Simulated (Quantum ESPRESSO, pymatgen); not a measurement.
# Al2O3 (corundum): relaxed cells against the measured structure, part 2 of 2

The experiment: a structure determination of Al2O3 (corundum) (doi:10.1107/S1600576714003379, 2014; from the Crystallography Open Database) gives coordinates of symmetry R-3c and, in the standard setting, a = 4.7582 Å, c = 12.9897 Å, at 298 K. The entry comes from a compilation or from a paper whose title names another subject. Of 10 other database entries left by a screen for date, conditions and known doubts (one for each paper, copies merged, outliers from papers on other subjects dropped), 10 agree within 0.3 % on the edges; their volumes differ by -0.2 to +0.5 %. An edge of 4.76026 Å at 300 K is reported in pmc:8703277. The database also has entries of this formula in Pna2_1 and C2/m, which weren't examined. The calculations give a static lattice, without the thermal and zero-point expansion that the measured cell holds, so a cell somewhat smaller than measured can be the better one. How near does each level of theory come, and at what cost?

Plane-wave DFT relaxations.

So far, conv a (Å): step 2 (PBE, the base run (Quantum ESPRESSO, GBRV 1.5 ultrasoft)) 4.82; step 3 (PBEsol) 4.78; step 4 (LDA) 4.74; step 5 (vdW-DF-cx) 4.79.

**6. PBE, fixed cell**

Level of this step: DFT, PBE, plane waves, GBRV 1.5 ultrasoft potentials, scalar-relativistic, no spin, ions relaxed in the starting cell, no thermal or zero-point expansion (Quantum ESPRESSO).

Holding the measured cell shows how hard the functional pushes on it, and relaxing the atoms shows whether the given positions are at rest.

pw.in reads:

```
&control
  calculation = 'relax'
  pseudo_dir = './'
  outdir = './tmp'
  disk_io = 'none'
  tstress = .true.
  tprnfor = .true.
  forc_conv_thr = 3.89e-04
  etot_conv_thr = 1.0e-4
  nstep = 60
/
&system
  ibrav = 0
  nat = 10
  ntyp = 2
  ecutwfc = 40
  ecutrho = 240
  occupations = 'smearing'
  smearing = 'fd'
  degauss = 0.00367
/
&electrons
  conv_thr = 5.0e-08
  mixing_beta = 0.4
  electron_maxstep = 120
/
&ions
/
ATOMIC_SPECIES
  Al 26.982 al_pbe_v1.uspp.F.UPF
  O 15.999 o_pbe_v1.2.uspp.F.UPF
CELL_PARAMETERS angstrom
  2.37907600 1.37356017 4.32990000
  -2.37907600 1.37356017 4.32990000
  0.00000000 -2.74712034 4.32990000
ATOMIC_POSITIONS crystal
  Al 0.35229000 0.35229000 0.35229000
  Al 0.14771000 0.14771000 0.14771000
  Al 0.64771000 0.64771000 0.64771000
  Al 0.85229000 0.85229000 0.85229000
  O 0.55621000 0.94379000 0.25000000
  O 0.25000000 0.55621000 0.94379000
  O 0.94379000 0.25000000 0.55621000
  O 0.44379000 0.05621000 0.75000000
  O 0.75000000 0.44379000 0.05621000
  O 0.05621000 0.75000000 0.44379000
K_POINTS automatic
  7 7 7 0 0 0
```

On the command line:

```bash
$ OMP_NUM_THREADS=1 mpirun -n 8 pw.x -nk 8 -in pw.in > pw.x.log
```

The program printed:

```text
[banner, memory and clock lines left out]
Program PWSCF v.7.5 starts

          URL

     Message from routine setup:
     using ibrav=0 with symmetry is DISCOURAGED, use correct ibrav instead

     G-vector sticks info

     bravais-lattice index     =            0
     lattice parameter (alat)  =       9.6902  a.u.
     unit-cell volume          =     572.9038 (a.u.)^3
     number of atoms/cell      =           10
[...]
End of BFGS Geometry Optimization

     Final energy             =    -221.9302442029 Ry

     File ./tmp/pwscf.bfgs deleted, as requested
Begin final coordinates

ATOMIC_POSITIONS (crystal)
[...]
O                0.7500000000        0.4434651017        0.0565348983
O                0.0565348983        0.7500000000        0.4434651017
End final coordinates

     Message from routine punch:
     Nothing written, as per user request (disk_io='none')

     [... timings left out ...]
[key lines of the parts left out:]
!    total energy              =    -221.93024420 Ry
the Fermi energy is    12.4580 ev
convergence has been achieved in   5 iterations
```

Elapsed: 61 s, on 8 MPI ranks of Arm Neoverse N1, shared host; peak memory 0.65 GiB; 7.5 min of CPU time.

Fixed cell: the pressure is +9.0 GPa, so this level wants a larger cell; atoms move by 0.003 Å at most.

**7. rVV10**

rVV10 joins a stiff exchange to a nonlocal correlation term; it runs on the PBE potentials.

Edit pw.in of step 6 so:

```diff
@@ -1,3 +1,3 @@
 &control
-  calculation = 'relax'
+  calculation = 'vc-relax'
   pseudo_dir = './'
@@ -20,2 +20,3 @@
   degauss = 0.00367
+  input_dft = 'rvv10'
 /
@@ -27,2 +28,5 @@
 &ions
+/
+&cell
+  press_conv_thr = 0.15
 /
```

The program printed:

```text
[banner, memory and clock lines left out]
Program PWSCF v.7.5 starts

          URL

     IMPORTANT: XC functional enforced from input :
     Exchange-correlation= RVV10
                           (   1   4  13   4  26   0   0)
     Any further DFT definition will be discarded
     Please, verify this is what you really want

     Message from routine setup:
     using ibrav=0 with symmetry is DISCOURAGED, use correct ibrav instead

     G-vector sticks info
[...]
Total force =     0.000083     Total SCF correction =     0.000007

     Computing stress (Cartesian axis) and pressure

          total   stress  (Ry/bohr**3)                   (kbar)     P=        1.10
[...]
-0.00000000   0.00000769   0.00000000           -0.00        1.13        0.00
  -0.00000000   0.00000000   0.00000707           -0.00        0.00        1.04

     Message from routine punch:
     Nothing written, as per user request (disk_io='none')

     [... timings left out ...]
[key lines of the parts left out:]
!    total energy              =    -222.52155197 Ry
the Fermi energy is    11.5709 ev
convergence has been achieved in  11 iterations
```

Wall time 3 min (8 MPI ranks); peak memory 1.3 GiB; 23 min of CPU time.

Conventional cell: a = 4.8332 Å (+1.58 %), c = 13.1694 Å (+1.38 %); volume 8.881 Å³ an atom.

rVV10: volume error +4.6 %, against +3.6 % for PBE; the edges move by 0.35 % at most.

**8. rev-vdW-DF2**

rev-vdW-DF2 pairs the second vdW-DF kernel with a softer exchange; it runs on the PBE potentials.

Edit pw.in of step 7 so:

```diff
@@ -20,3 +20,3 @@
   degauss = 0.00367
-  input_dft = 'rvv10'
+  input_dft = 'vdw-df2-b86r'
 /
```

The program printed:

```text
[banner, memory and clock lines left out]
Program PWSCF v.7.5 starts

          URL

     IMPORTANT: XC functional enforced from input :
     Exchange-correlation= VDW-DF2-B86R
                           (   1   4  26   0   2   0   0)
     Any further DFT definition will be discarded
     Please, verify this is what you really want

     Message from routine setup:
     using ibrav=0 with symmetry is DISCOURAGED, use correct ibrav instead

[...]
Message from routine punch:
     Nothing written, as per user request (disk_io='none')

     [... timings left out ...]
Note: The following floating-point exceptions are signalling: IEEE_UNDERFLOW_FLAG
Note: The following floating-point exceptions are signalling: IEEE_UNDERFLOW_FLAG
Note: The following floating-point exceptions are signalling: IEEE_UNDERFLOW_FLAG
[...]
Note: The following floating-point exceptions are signalling: IEEE_UNDERFLOW_FLAG
Note: The following floating-point exceptions are signalling: IEEE_UNDERFLOW_FLAG
[key lines of the parts left out:]
!    total energy              =    -222.26512401 Ry
the Fermi energy is    11.8142 ev
convergence has been achieved in  11 iterations
```

The job ended after 2.8 min (8 MPI ranks; peak memory 1.3 GiB).

Conventional cell: a = 4.8019 Å (+0.92 %), c = 13.0851 Å (+0.73 %); volume 8.710 Å³ an atom.

rev-vdW-DF2: volume error +2.6 %, against +3.6 % for PBE; the edges move by 0.43 % at most.

**9. PBE (QE, PseudoDojo)**

Quantum ESPRESSO runs PBE again with another set of potentials, PseudoDojo 0.4.1 norm-conserving, and a cutoff of 1143 eV that wasn't tested.

Edit pw.in of step 8 so:

```diff
@@ -15,4 +15,4 @@
   ntyp = 2
-  ecutwfc = 40
-  ecutrho = 240
+  ecutwfc = 84
+  ecutrho = 336
   occupations = 'smearing'
@@ -20,3 +20,2 @@
   degauss = 0.00367
-  input_dft = 'vdw-df2-b86r'
 /
@@ -33,4 +32,4 @@
 ATOMIC_SPECIES
-  Al 26.982 al_pbe_v1.uspp.F.UPF
-  O 15.999 o_pbe_v1.2.uspp.F.UPF
+  Al 26.982 Al.upf
+  O 15.999 O.upf
 CELL_PARAMETERS angstrom
```

The program printed:

```text
[banner, memory and clock lines left out]
Program PWSCF v.7.5 starts

          URL

     Message from routine setup:
     using ibrav=0 with symmetry is DISCOURAGED, use correct ibrav instead

     G-vector sticks info

     bravais-lattice index     =            0
     lattice parameter (alat)  =       9.6902  a.u.
     unit-cell volume          =     572.9038 (a.u.)^3
     number of atoms/cell      =           10
[...]
Total force =     0.000236     Total SCF correction =     0.000007

     Computing stress (Cartesian axis) and pressure

          total   stress  (Ry/bohr**3)                   (kbar)     P=        0.34
[...]
-0.00000000   0.00000224   0.00000000           -0.00        0.33        0.00
   0.00000000  -0.00000000   0.00000242            0.00       -0.00        0.36

     Message from routine punch:
     Nothing written, as per user request (disk_io='none')

     [... timings left out ...]
[key lines of the parts left out:]
!    total energy              =    -218.24424207 Ry
the Fermi energy is    12.0178 ev
convergence has been achieved in  11 iterations
```

Run time: 7 min. Hardware: 8 MPI ranks; peak memory 1.1 GiB; 52 min of CPU time.

Conventional cell: a = 4.8003 Å (+0.88 %), c = 13.0985 Å (+0.84 %); volume 8.713 Å³ an atom.

PBE (QE, PseudoDojo): volume error +2.6 %, against +3.6 % for PBE; the edges move by 0.33 % at most; the session doesn't test why.

**10. Side by side**

```tsv
run	Δa (%)	Δc (%)	c/a	ΔV (%)	largest atom shift from the start (Å)	wall time
PBE	+1.22	+1.16	2.7285	+3.6	0.001	3.4 min
PBEsol	+0.45	+0.30	2.7257	+1.2	0.002	2.6 min
LDA	-0.38	-0.56	2.7248	-1.3	0.003	2.2 min
vdW-DF-cx	+0.69	+0.50	2.7248	+1.9	0.001	2.6 min
rVV10	+1.58	+1.38	2.7248	+4.6	0.007	3 min
rev-vdW-DF2	+0.92	+0.73	2.7250	+2.6	0.001	2.8 min
PBE (QE, PseudoDojo)	+0.88	+0.84	2.7287	+2.6	0.003	7 min
```

The measured c/a is 2.7300. Shifts are changes of fractional coordinates times the final cell. Quantum ESPRESSO times are on 8 MPI ranks of Arm Neoverse N1, shared host.

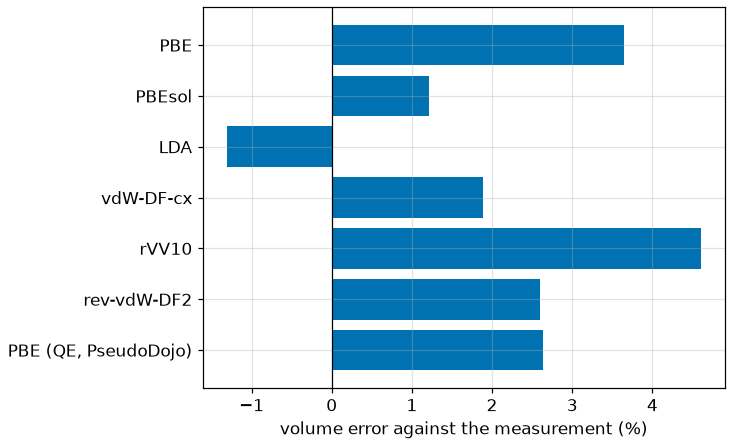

Volume error of each run; bars to the left are cells smaller than measured.

**11. Summary of results**

| Item | Value |
| --- | --- |
| measured volume | 8.490 Å³ an atom |
| range over the levels shown, base settings | -1.3 to +4.6 % |
| a, PBEsol | 4.7798 Å (measured 4.7582 Å) |
| c, PBEsol | 13.0281 Å (measured 12.9897 Å) |

What this shows: Among the levels shown here at base settings, second runs of a level in another program or with other potentials apart, nearest the measured volume is PBEsol (+1.2 %) and furthest rVV10 (+4.6 %). Thermal and zero-point motion add to the measured volume, from a few tenths of a percent in stiff or open networks to a few percent in soft salts, soft metals and crystals of the lightest elements, and a static lattice lacks it, so the fair target lies somewhat below the measured value, by an amount that wasn't calculated. The other entries differ from the reference by up to 0.5 % in volume. The order among levels that lie close together is therefore not settled, and convergence was looked at for the base level at most. LDA and PBE bracket the measured volume, as they mostly do. PBE (QE, PseudoDojo) lands -1.0 points from the PBE run with GBRV potentials (single edges by up to 0.3 %); the session doesn't test why. Among the Quantum ESPRESSO levels shown, wall times run from 2.2 min (LDA) to 3.4 min (PBE); they depend on the number of relaxation steps and on a shared host as well as on the functional. The series held 8 more runs that this account leaves out, of which 2 used unsound settings on purpose. A further level at base settings is among them, so «nearest», «furthest» and the ranges hold for the levels shown alone.

[Logs are printed without paths, hosts, clocks, repeated set-up lines and the standing remarks that a program may print on its own settings, such as how far it seeks lower states.]

[Hosts, paths, dates, database ids (printed as entryN), source tags and the programs' standing remarks are cut or masked in the printed files.]

[Quantum ESPRESSO's closing line is left out.]
